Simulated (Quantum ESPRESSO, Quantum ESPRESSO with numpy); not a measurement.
# Band extrema and thermoelectric coefficients of SiO2, part 6 of 6

Wanted: the gap, valleys, effective masses and constant-relaxation-time transport of SiO2.

Quantum ESPRESSO 7.5; DFT PBEsol, scalar-relativistic, plane waves, GBRV ultrasoft pseudopotentials.

So far, gap on the ground-state mesh (eV): step 2 (a first look on a coarse mesh) 5.63; step 3 (relaxing cell and atoms, occupations fixed, SCF threshold …) 5.59. The relaxed cell has a = 5.028, c = 7.002 Å (conventional setting).

## 7. Effective masses

Central differences along 13 directions give the curvature at each extremum. Two step lengths are used, which the caption names.

The input, bands.in:

```
&control
  verbosity = 'high'
   calculation = 'bands'
   prefix = 'x'
   outdir = './tmp'
   pseudo_dir = './pseudo'
/
&system
  nbnd = 50
   ibrav = 0
   nat = 12
   ntyp = 2
   ecutwfc = 45.0
   ecutrho = 270.0
   occupations = 'fixed'
/
&electrons
  diago_full_acc = .true.
  diago_thr_init = 1.0d-9
   conv_thr = 1.0d-12
   mixing_beta = 0.7
   electron_maxstep = 100
/
ATOMIC_SPECIES
 Si     28.0850  Si.upf
 O      15.9990  O.upf
CELL_PARAMETERS angstrom
     5.028090426    0.000000000    0.000000000
     0.000000000    5.028090426    0.000000000
     0.000000000    0.000000000    7.002093355
ATOMIC_POSITIONS crystal
 Si     0.798537069   0.798537069   0.500000000
 Si     0.701462931   0.298537069   0.250000000
 Si     0.201462931   0.201462931   0.000000000
 Si     0.298537069   0.701462931   0.750000000
 O      0.260611201   0.397178757   0.821159965
 O      0.102821243   0.760611201   0.571159965
 O      0.739388799   0.602821243   0.321159965
 O      0.897178757   0.239388799   0.071159965
 O      0.760611201   0.102821243   0.428840035
 O      0.602821243   0.739388799   0.678840035
 O      0.239388799   0.897178757   0.928840035
 O      0.397178757   0.260611201   0.178840035
K_POINTS crystal
 106
   0.000000000  0.000000000  0.000000000 1
   0.006401964  0.000000000  0.000000000 1
   0.000000000  0.006401964  0.000000000 1
   0.000000000  0.000000000  0.008915342 1
   0.004526872  0.004526872  0.000000000 1
   0.004526872 -0.004526872  0.000000000 1
   0.004526872  0.000000000  0.006304099 1
   0.004526872  0.000000000 -0.006304099 1
      [... 98 more points cut here ...]
```

The run is started by

```sh
> OMP_NUM_THREADS=1 mpirun -n 4 pw.x -nk 4 -in bands.in > bands.out
```

The log of the run:

```text
[banner, memory and clock lines left out]
Program PWSCF v.7.5

     Atomic positions and unit cell read from directory:
     ./tmp/x.save/

     Message from routine setup:
     using ibrav=0 with symmetry is DISCOURAGED, use correct ibrav instead

     G-vector sticks info

     bravais-lattice index     =            0
     lattice parameter (alat)  =       9.5017  a.u.
     unit-cell volume          =    1194.6224 (a.u.)^3
     number of atoms/cell      =           12
     number of atomic types    =            2
     number of electrons       =        64.00
     number of Kohn-Sham states=           50
     kinetic-energy cutoff     =      45.0000  Ry
     charge density cutoff     =     270.0000  Ry
     Exchange-correlation= SLA  PW   PSX  PSC
                           (   1   4  10   8   0   0   0)

     celldm(1)=   9.501714  celldm(2)=   0.000000  celldm(3)=   0.000000
     celldm(4)=   0.000000  celldm(5)=   0.000000  celldm(6)=   0.000000

     crystal axes: (cart. coord. in units of alat)
               a(1) = (   1.000000   0.000000   0.000000 )
               a(2) = (   0.000000   1.000000   0.000000 )
               a(3) = (   0.000000   0.000000   1.392595 )

     reciprocal axes: (cart. coord. in units 2 pi/alat)
               b(1) = (  1.000000  0.000000  0.000000 )
               b(2) = (  0.000000  1.000000  0.000000 )
               b(3) = (  0.000000  0.000000  0.718084 )

     PseudoPot. # 1 for Si read from file:
     ./pseudo/Si.upf
     Pseudo is Ultrasoft + core correction, Zval =  4.0
     Using radial grid of  899 points,  6 beta functions with:
                l(1) =   0
                l(2) =   0
                l(3) =   1
                l(4) =   1
                l(5) =   2
                l(6) =   2
     Q(r) pseudized with  8 coefficients,  rinner =    0.900   0.900   0.900
                                                       0.900   0.900

     PseudoPot. # 2 for O  read from file:
     ./pseudo/O.upf
     Pseudo is Ultrasoft + core correction, Zval =  6.0
     Using radial grid of  737 points,  5 beta functions with:
                l(1) =   0
                l(2) =   0
                l(3) =   1
                l(4) =   1
                l(5) =   2
     Q(r) pseudized with  8 coefficients,  rinner =    0.900   0.900   0.900
                                                       0.900   0.900

     atomic species   valence    mass     pseudopotential
     Si                4.00    28.08500     Si( 1.00)
     O                 6.00    15.99900     O ( 1.00)

      8 Sym. Ops. (no inversion) found ( 6 have fractional translation)

   Cartesian axes

     site n.     atom                  positions (alat units)
         1        Si     tau(   1) = (   0.7985371   0.7985371   0.6962975  )
         2        Si     tau(   2) = (   0.7014629   0.2985371   0.3481487  )
         3        Si     tau(   3) = (   0.2014629   0.2014629   0.0000000  )
         4        Si     tau(   4) = (   0.2985371   0.7014629   1.0444462  )
         5        O      tau(   5) = (   0.2606112   0.3971788   1.1435432  )
         6        O      tau(   6) = (   0.1028212   0.7606112   0.7953945  )
         7        O      tau(   7) = (   0.7393888   0.6028212   0.4472457  )
         8        O      tau(   8) = (   0.8971788   0.2393888   0.0990970  )
         9        O      tau(   9) = (   0.7606112   0.1028212   0.5972005  )
        10        O      tau(  10) = (   0.6028212   0.7393888   0.9453492  )
        11        O      tau(  11) = (   0.2393888   0.8971788   1.2934979  )
        12        O      tau(  12) = (   0.3971788   0.2606112   0.2490517  )

   Crystallographic axes

     site n.     atom                  positions (cryst. coord.)
         1        Si     tau(   1) = (  0.7985371  0.7985371  0.5000000  )
         2        Si     tau(   2) = (  0.7014629  0.2985371  0.2500000  )
         3        Si     tau(   3) = (  0.2014629  0.2014629  0.0000000  )
         4        Si     tau(   4) = (  0.2985371  0.7014629  0.7500000  )
         5        O      tau(   5) = (  0.2606112  0.3971788  0.8211600  )
         6        O      tau(   6) = (  0.1028212  0.7606112  0.5711600  )
         7        O      tau(   7) = (  0.7393888  0.6028212  0.3211600  )
         8        O      tau(   8) = (  0.8971788  0.2393888  0.0711600  )
         9        O      tau(   9) = (  0.7606112  0.1028212  0.4288400  )
        10        O      tau(  10) = (  0.6028212  0.7393888  0.6788400  )
        11        O      tau(  11) = (  0.2393888  0.8971788  0.9288400  )
        12        O      tau(  12) = (  0.3971788  0.2606112  0.1788400  )

     number of k points=   106
                       cart. coord. in units 2pi/alat
        k(    1) = (   0.0000000   0.0000000   0.0000000), wk =   0.0188679
        k(    2) = (   0.0064020   0.0000000   0.0000000), wk =   0.0188679
        k(    3) = (   0.0000000   0.0064020   0.0000000), wk =   0.0188679
        k(    4) = (   0.0000000   0.0000000   0.0064020), wk =   0.0188679
        k(    5) = (   0.0045269   0.0045269   0.0000000), wk =   0.0188679
        k(    6) = (   0.0045269  -0.0045269   0.0000000), wk =   0.0188679
        [...]

                       cryst. coord.
        k(    1) = (   0.0000000   0.0000000   0.0000000), wk =   0.0188679
        k(    2) = (   0.0064020   0.0000000   0.0000000), wk =   0.0188679
        k(    3) = (   0.0000000   0.0064020   0.0000000), wk =   0.0188679
        k(    4) = (   0.0000000   0.0000000   0.0089153), wk =   0.0188679
        k(    5) = (   0.0045269   0.0045269   0.0000000), wk =   0.0188679
        k(    6) = (   0.0045269  -0.0045269   0.0000000), wk =   0.0188679
        [...]

     Dense  grid:    89561 G-vectors     FFT dimensions: (  50,  50,  72)

     Smooth grid:    48729 G-vectors     FFT dimensions: (  48,  48,  60)

     Dynamical RAM for                 wfc:       4.65 MB

     Dynamical RAM for     wfc (w. buffer):       4.65 MB

     Dynamical RAM for           str. fact:       2.73 MB

     Dynamical RAM for           local pot:       0.00 MB

     Dynamical RAM for          nlocal pot:      16.35 MB

     Dynamical RAM for                qrad:       2.64 MB

     Dynamical RAM for          rho,v,vnew:       8.22 MB

     Dynamical RAM for           G-vectors:       5.50 MB

     Dynamical RAM for          h,s,v(r/c):       0.46 MB

     Dynamical RAM for          <psi|beta>:       0.13 MB

     Dynamical RAM for                 psi:       9.29 MB

     Dynamical RAM for                hpsi:       9.29 MB

     Dynamical RAM for                spsi:       9.29 MB

     Dynamical RAM for      wfcinit/wfcrot:       9.35 MB

     Dynamical RAM for           addusdens:      67.30 MB

     Check: negative core charge=   -0.000002

     The potential is recalculated from file :
     ./tmp/x.save/charge-density

     Starting wfcs are   48 randomized atomic wfcs +    2 random wfcs

     Band Structure Calculation
     Davidson diagonalization with overlap

     Computing kpt #:     1  of    27 on this pool

     Computing kpt #:     2  of    27 on this pool

     Computing kpt #:     3  of    27 on this pool

     Computing kpt #:     4  of    27 on this pool

     Computing kpt #:     5  of    27 on this pool

     Computing kpt #:     6  of    27 on this pool

     Computing kpt #:     7  of    27 on this pool

     Computing kpt #:     8  of    27 on this pool

     Computing kpt #:     9  of    27 on this pool

     Computing kpt #:    10  of    27 on this pool

     Computing kpt #:    11  of    27 on this pool

     Computing kpt #:    12  of    27 on this pool

     Computing kpt #:    13  of    27 on this pool

     Computing kpt #:    14  of    27 on this pool

     Computing kpt #:    15  of    27 on this pool

     Computing kpt #:    16  of    27 on this pool

[...]
Computing kpt #:    20  of    27 on this pool

     Computing kpt #:    21  of    27 on this pool

     Computing kpt #:    22  of    27 on this pool

     Computing kpt #:    23  of    27 on this pool

     Computing kpt #:    24  of    27 on this pool

     Computing kpt #:    25  of    27 on this pool

     Computing kpt #:    26  of    27 on this pool

     Computing kpt #:    27  of    27 on this pool

     ethr =  1.00E-09,  avg # of iterations = 38.5

     End of band structure calculation

          k = 0.0000 0.0000 0.0000 (  6081 PWs)   bands (ev):

   -18.2142 -17.3200 -17.3200 -16.1557 -16.1184 -16.1160 -16.1022 -16.1022
    -8.4500  -6.3279  -6.3279  -4.7047  -4.6058  -4.6058  -4.1176  -3.9626
    -1.8616  -1.8505  -1.8505  -1.2962  -1.2177  -0.9435  -0.7411  -0.6897
    -0.6897  -0.2275  -0.2275  -0.1555   0.3907   0.7816   0.7816   1.0715
     6.6570   9.7411   9.7411  10.0716  10.0716  10.5062  10.7980  11.9641
    11.9931  11.9931  12.1872  12.3058  12.6050  13.1290  13.1290  13.5437
    13.5437  13.8815

          k = 0.0064 0.0000 0.0000 (  6073 PWs)   bands (ev):

   -18.2141 -17.3201 -17.3199 -16.1557 -16.1184 -16.1160 -16.1024 -16.1022
    -8.4498  -6.3281  -6.3277  -4.7046  -4.6059  -4.6057  -4.1177  -3.9626
    -1.8649  -1.8504  -1.8475  -1.2960  -1.2177  -0.9434  -0.7412  -0.6900
    -0.6896  -0.2281  -0.2273  -0.1550   0.3905   0.7815   0.7816   1.0713
     6.6575   9.7412   9.7413  10.0714  10.0716  10.5065  10.7981  11.9479
    11.9930  12.0080  12.1875  12.3056  12.6060  13.1282  13.1292  13.5425
    13.5444  13.8824

          k = 0.0000 0.0064 0.0000 (  6073 PWs)   bands (ev):

   -18.2141 -17.3201 -17.3199 -16.1557 -16.1184 -16.1160 -16.1024 -16.1022
    -8.4498  -6.3281  -6.3277  -4.7046  -4.6059  -4.6057  -4.1177  -3.9626
    -1.8649  -1.8504  -1.8475  -1.2960  -1.2177  -0.9434  -0.7412  -0.6900
    -0.6896  -0.2281  -0.2273  -0.1550   0.3905   0.7815   0.7816   1.0713
[...]
13.5444  13.8824

          k = 0.0000 0.0000 0.0064 (  6073 PWs)   bands (ev):

[...]
6.6575   9.7291   9.7531  10.0479  10.0952  10.5063  10.7977  11.9646
    11.9869  11.9992  12.1858  12.3055  12.6057  13.1195  13.1386  13.5353
    13.5528  13.8821

     [... levels at further points cut ...]
          k = 0.0139-0.0139-0.0139 (  6081 PWs)   bands (ev):

   -18.2130 -17.3499 -17.2898 -16.1564 -16.1187 -16.1161 -16.1034 -16.1024
    -8.4468  -6.3866  -6.2695  -4.7043  -4.6090  -4.6022  -4.1185  -3.9635
    -1.8769  -1.8513  -1.8338  -1.2941  -1.2174  -0.9426  -0.7428  -0.6928
    -0.6902  -0.2616  -0.1983  -0.1486   0.3897   0.7742   0.7858   1.0696
     6.6634   9.7162   9.7687  10.0202  10.1219  10.5096  10.7978  11.8958
    11.9799  12.0624  12.1838  12.3023  12.6173  13.1058  13.1470  13.5246
    13.5614  13.8929

     XML data file, pseudopotentials, collected wavefunctions
```

Run time: 2.6 min. Hardware: 4 MPI ranks of Arm Neoverse V1, shared host; peak memory 0.13 GiB; 11 min of CPU time.

This step gave:

```yaml
gap: 5.585 eV
least_direct_gap_at_the_extrema: 5.585 eV
```

Principal masses from central differences at 0.008 and 0.03 1/Å; none where several bands meet, where no mass tensor could be fitted or where the gap at the point is too small for a parabola; 0.04 and 0.08 1/Å away from Γ, extrapolated to zero step, since the plane-wave count jumps with k. Band extrema:

```tsv
band	point	k1	k2	k3	valleys in the zone	degeneracy	E - E_VBM (eV)	direct gap there (eV)	m1 (m_e)	m2 (m_e)	m3 (m_e)	DOS mass of one valley (m_e)	conductivity mass (m_e)	non-parabolicity (1/eV)
conduction	Γ	0	0	0	1	1	5.585	5.585	0.537	0.539	0.539	0.538	0.538	-
valence	Γ	0	0	0	1	1	0	5.585	1.65	1.92	1.92	1.82	1.82	-
```

Cartesian directions of the cell. Directional masses, by row:

```tsv
band	point	branch from the edge	offset from the edge (eV)	m along 100 (m_e)	m along 010 (m_e)	m along 001 (m_e)	m along 110 (m_e)	m along 101 (m_e)	m along 011 (m_e)	m along 111 (m_e)
conduction	Γ	1	0	0.539	0.539	0.537	0.539	0.538	0.538	0.538
valence	Γ	1	0	1.92	1.92	1.65	1.91	1.78	1.78	1.82
```

The band alignment (eV, zero at the valence-band maximum):

```tsv
	energy (eV)
conduction Γ	5.59
valence Γ	0.00
```

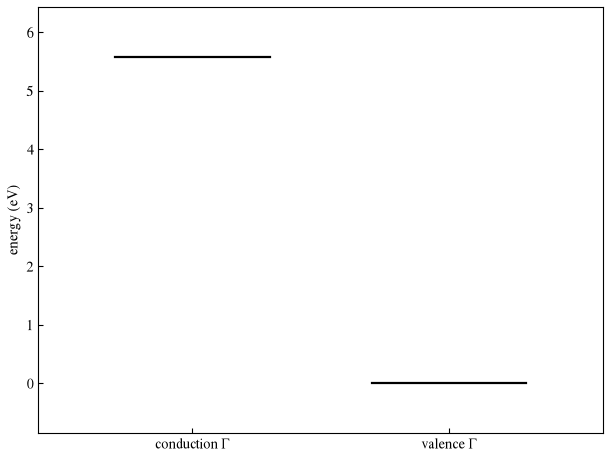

Band alignment.

The refined gap is 5.585 eV, within a few meV of the value on the ground-state mesh.

## 8. Boltzmann transport at constant relaxation time

Boltzmann transport with one relaxation time: doping only moves the chemical potential, and τ drops out of the Seebeck and Hall coefficients.

This step: DFT PBEsol, scalar-relativistic, plane waves, GBRV ultrasoft pseudopotentials (Quantum ESPRESSO with numpy post-processing).

Numbers from this step:

```
hole density-of-states mass at 300 K     : 2.12 m_e, all valleys
electron density-of-states mass at 300 K : 0.477 m_e, all valleys; rough where light
gap used                                 : 5.585 eV
```

Rigid bands, constant relaxation time; rows that the mesh does not resolve are left out; y agrees with x. Transport, by row, the first 40 of 48 rows:

```tsv
T (K)	doping (cm^-3, + holes)	mu - E_VBM (eV)	S x (uV/K)	S z (uV/K)	sigma/tau x (1/(Ω m s))	sigma/tau z (1/(Ω m s))	kappa_e/tau x (W/(m K s))	kappa_e/tau z (W/(m K s))	S² sigma/tau x (W/(m K² s))	S² sigma/tau z (W/(m K² s))	R_H, B along z (cm³/C)	Lorenz number (1e-8 V²/K²)	conductivity mass (m_e)	minority/majority carriers	mean S with tau ~ 1/DOS (uV/K)
300	-1.00e21	6.19	-16.8	-23.6	4.50e19	4.94e19	3.26e14	3.47e14	1.27e10	2.74e10	-0.00625	2.39	0.607	7.90e-106	-11.9
300	-3.00e20	5.87	-41.6	-42.1	1.39e19	1.21e19	9.93e13	8.97e13	2.42e10	2.15e10	-0.0208	2.4	0.634	6.20e-100	-26.1
300	-1.00e20	5.731	-75.6	-64.5	4.83e18	4.73e18	3.32e13	3.24e13	2.76e10	1.97e10	-0.0623	2.29	0.587	4.10e-97	-40.3
300	-3.00e19	5.647	-136.4	-124.2	1.51e18	1.69e18	9.67e12	1.01e13	2.81e10	2.61e10	-0.208	2.08	0.538	3.50e-95	-87.5
300	-1.00e19	5.601	-212.8	-201.5	5.16e17	6.04e17	3.11e12	3.33e12	2.34e10	2.45e10	-0.623	1.94	0.517	6.40e-94	-157.5
300	-3.00e18	5.562	-309.3	-298.3	1.56e17	1.86e17	9.13e11	9.89e11	1.50e10	1.66e10	-2.08	1.88	0.508	9.30e-93	-250.4
300	-1.00e18	5.532	-401.8	-390.8	5.23e16	6.26e16	3.02e11	3.29e11	8.44e9	9.57e9	-6.23	1.86	0.506	9.00e-92	-341.6
300	-1.00e17	5.471	-599.2	-588.3	5.24e15	6.29e15	3.01e10	3.28e10	1.88e9	2.18e9	-62.3	1.85	0.504	9.40e-90	-538.5
300	1.00e17	0.172	801.8	823.5	1.10e15	1.27e15	7.17e9	1.25e10	7.04e8	8.63e8	67.3	2.59	2.44	9.40e-90	708.9
300	1.00e18	0.1124	603.5	625.4	1.09e16	1.27e16	7.17e10	1.25e11	3.99e9	4.97e9	6.73	2.59	2.44	9.40e-92	510.6
300	3.00e18	0.0838	509.3	531.5	3.28e16	3.81e16	2.15e11	3.76e11	8.50e9	1.08e10	2.24	2.59	2.45	1.00e-92	416.4
300	1.00e19	0.052	406.9	430.4	1.09e17	1.26e17	7.16e11	1.25e12	1.80e10	2.34e10	0.673	2.6	2.46	9.10e-94	314.1
300	3.00e19	0.0219	316.1	342.9	3.22e17	3.72e17	2.14e12	3.73e12	3.21e10	4.37e10	0.225	2.63	2.5	9.40e-95	223.5
300	1.00e20	-0.0148	224.8	261.8	1.02e18	1.19e18	7.02e12	1.21e13	5.17e10	8.16e10	0.0681	2.69	2.61	6.80e-96	132.9
300	3.00e20	-0.0557	158	212	2.77e18	3.49e18	2.00e13	3.28e13	6.91e10	1.57e11	0.0231	2.69	2.81	4.70e-97	71
300	1.00e21	-0.1142	111.8	155.6	7.62e18	1.35e19	5.69e13	9.10e13	9.52e10	3.27e11	0.00698	2.38	2.94	1.50e-98	42.4
600	-1.00e21	6.187	-33.2	-44	4.46e19	4.88e19	6.22e14	6.89e14	4.92e10	9.46e10	-0.00625	2.33	0.612	3.90e-53	-24.1
600	-3.00e20	5.863	-79.4	-82.6	1.39e19	1.25e19	1.87e14	1.82e14	8.77e10	8.52e10	-0.0208	2.3	0.629	6.90e-50	-52.8
600	-1.00e20	5.714	-137	-126.7	4.78e18	4.55e18	6.11e13	6.07e13	8.97e10	7.31e10	-0.0624	2.16	0.599	3.70e-48	-87.8
600	-3.00e19	5.613	-220	-205.3	1.47e18	1.51e18	1.79e13	1.80e13	7.11e10	6.36e10	-0.208	2.02	0.57	8.80e-47	-159.6
600	-1.00e19	5.543	-307.3	-291.8	4.95e17	5.23e17	5.92e12	5.94e12	4.67e10	4.45e10	-0.624	1.96	0.559	1.00e-45	-243.3
600	-3.00e18	5.477	-408.3	-392.5	1.49e17	1.59e17	1.77e12	1.78e12	2.49e10	2.45e10	-2.08	1.93	0.554	1.20e-44	-342.8
600	-1.00e18	5.419	-502.1	-486.3	4.98e16	5.33e16	5.88e11	5.91e11	1.25e10	1.26e10	-6.24	1.93	0.553	1.10e-43	-436.3
600	-1.00e17	5.299	-700.2	-684.4	4.98e15	5.34e15	5.87e10	5.91e10	2.44e9	2.50e9	-62.4	1.92	0.552	1.10e-41	-634.1
600	1.00e17	0.4244	950.5	995.5	7.81e14	1.28e15	9.60e9	1.61e10	7.05e8	1.27e9	70.7	2.07	2.97	1.10e-41	842.9
600	1.00e18	0.3053	752.1	797.1	7.80e15	1.28e16	9.59e10	1.61e11	4.41e9	8.14e9	7.07	2.07	2.97	1.10e-43	644.6
600	3.00e18	0.2485	657.6	702.5	2.34e16	3.84e16	2.88e11	4.82e11	1.01e10	1.90e10	2.36	2.07	2.97	1.30e-44	550.1
600	1.00e19	0.186	554.2	599.1	7.79e16	1.28e17	9.57e11	1.60e12	2.39e10	4.60e10	0.707	2.06	2.98	1.10e-45	446.8
600	3.00e19	0.1286	460.6	505.2	2.33e17	3.85e17	2.85e12	4.77e12	4.93e10	9.82e10	0.235	2.06	2.98	1.20e-46	353.7
600	1.00e20	0.0644	360.4	404.1	7.64e17	1.28e18	9.33e12	1.55e13	9.92e10	2.10e11	0.0704	2.03	3.01	1.10e-47	255
600	3.00e20	0.0024	274.5	315.2	2.21e18	3.87e18	2.66e13	4.42e13	1.66e11	3.84e11	0.0233	1.96	3.06	1.10e-48	173.8
600	1.00e21	-0.0747	192	221.1	6.72e18	1.31e19	7.68e13	1.33e14	2.48e11	6.42e11	0.00674	1.8	3.18	7.30e-50	107.1
900	-1.00e21	6.182	-49.1	-63.3	4.41e19	4.89e19	8.83e14	9.94e14	1.06e11	1.96e11	-0.00626	2.24	0.617	2.30e-35	-35
900	-3.00e20	5.85	-111	-118.5	1.39e19	1.29e19	2.62e14	2.72e14	1.71e11	1.81e11	-0.0208	2.18	0.624	5.50e-33	-79
900	-1.00e20	5.685	-182.3	-178.3	4.73e18	4.47e18	8.58e13	9.03e13	1.57e11	1.42e11	-0.0625	2.09	0.607	1.40e-31	-130.5
900	-3.00e19	5.56	-274.3	-265.3	1.44e18	1.41e18	2.55e13	2.69e13	1.08e11	9.94e10	-0.208	2.02	0.591	2.30e-30	-213.3
900	-1.00e19	5.465	-365.1	-354.6	4.82e17	4.80e17	8.47e12	8.92e12	6.43e10	6.04e10	-0.625	1.99	0.585	2.30e-29	-301.1
900	-3.00e18	5.369	-467.4	-456.4	1.45e17	1.45e17	2.54e12	2.67e12	3.17e10	3.03e10	-2.08	1.98	0.583	2.70e-28	-402.4
900	-1.00e18	5.282	-561.6	-550.6	4.84e16	4.85e16	8.45e11	8.90e11	1.53e10	1.47e10	-6.25	1.97	0.582	2.50e-27	-496.4
900	-1.00e17	5.103	-759.9	-748.7	4.84e15	4.86e15	8.45e10	8.90e10	2.79e9	2.72e9	-62.5	1.97	0.582	2.50e-25	-694.5
```

Mean of the diagonal. Seebeck coefficient against p-type doping:

```tsv
p-type doping (cm^-3)	300 K (μV/K)	600 K (μV/K)	900 K (μV/K)
1.0e17	809	966	1026
1.0e18	611	767	828
3.0e18	517	673	733
1.0e19	415	569	630
3.0e19	325	476	535
1.0e20	237	375	432
3.0e20	176	288	340
1.0e21	126	202	242
```

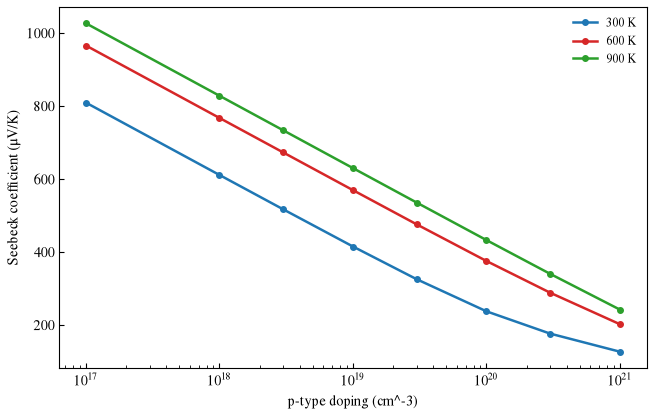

Seebeck coefficient against p-type doping.

The density of states has structure finer than the step of the table below, so its rows give means over 0.5 eV, whole bins alone (the curve runs from -1.5 to 7.06 eV). Peaks (eV: height): -1.26: 9.95, -0.98: 15.2, -0.90: 12.7, -0.46: 11.7.

Table of density of states by energy, zero at the valence-band maximum; means over each step:

```tsv
energy (eV)	density of states (states/eV/cell)
-1.0	10.1
-0.5	10.3
0.0	2.14
0.5	0
1.0	0
1.5	0
2.0	0
2.5	0
3.0	0
3.5	0
4.0	0
4.5	0
5.0	0
5.5	0.0416
6.0	0.367
6.5	0.621
```

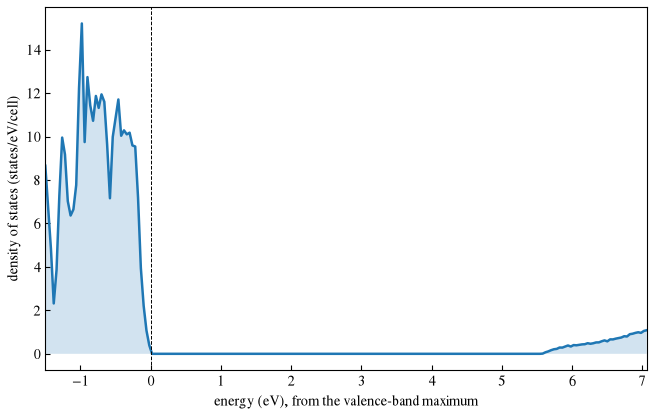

Density of states against energy.

Settings: bands on 10×10×6 points, 581 star functions (5 a point), sums on 60×60×42; no shift of the gap.

The thermal density-of-states mass of electrons, 0.48 mₑ, agrees with 0.54 mₑ from the curvature and the valley count.

## 9. Summary of results

```yaml
gap: 5.585 eV, direct
valence_band_maximum: Γ
conduction_band_minimum: Γ
electron_masses_m: 0.537, 0.539, 0.539
hole_masses_m: 1.65, 1.92, 1.92
seebeck_coefficient_at_300_k_n_type_1e19_cm_minus3_x_y_z: -213, -213, -202 µV/K
seebeck_coefficient_at_300_k_p_type_1e19_cm_minus3_x_y_z: 407, 407, 430 µV/K
```

In words: SiO2 has a direct gap of 5.59 eV at this level, from Γ to Γ, with conductivity masses of 0.54 mₑ (from the curvature) for electrons and 1.8 mₑ for holes. The conduction valley is nearly isotropic. At 1e20 cm⁻³ and 300 K the power factor over τ is larger for holes, by a factor of 2.5; equal relaxation times are assumed, which favours heavy bands. Between 1e17 and 1e18 cm⁻³ the Seebeck coefficient of holes falls by 198 µV/K, the (k/e) ln 10 = 198 µV/K a decade of a non-degenerate gas. At 300 K and 1e18 cm⁻³ the holes give a Lorenz number of 2.59e-8 V²/K², against 1.86e-8 for one parabolic band: non-parabolic or further bands raise it, and so does an edge that the interpolation resolves poorly, so the value is rough. Semilocal functionals usually give gaps that are too small, and light masses that are too light along with them.

[Launcher and loader lines and one remark on files are left out of these logs.]

[Logs are printed without paths, hosts, clocks, repeated set-up lines and the standing remarks that a program may print on its own settings, such as how far it seeks lower states.]

[Hosts, paths, dates, database ids (printed as entryN), source tags and the programs' standing remarks are cut or masked in the printed files.]
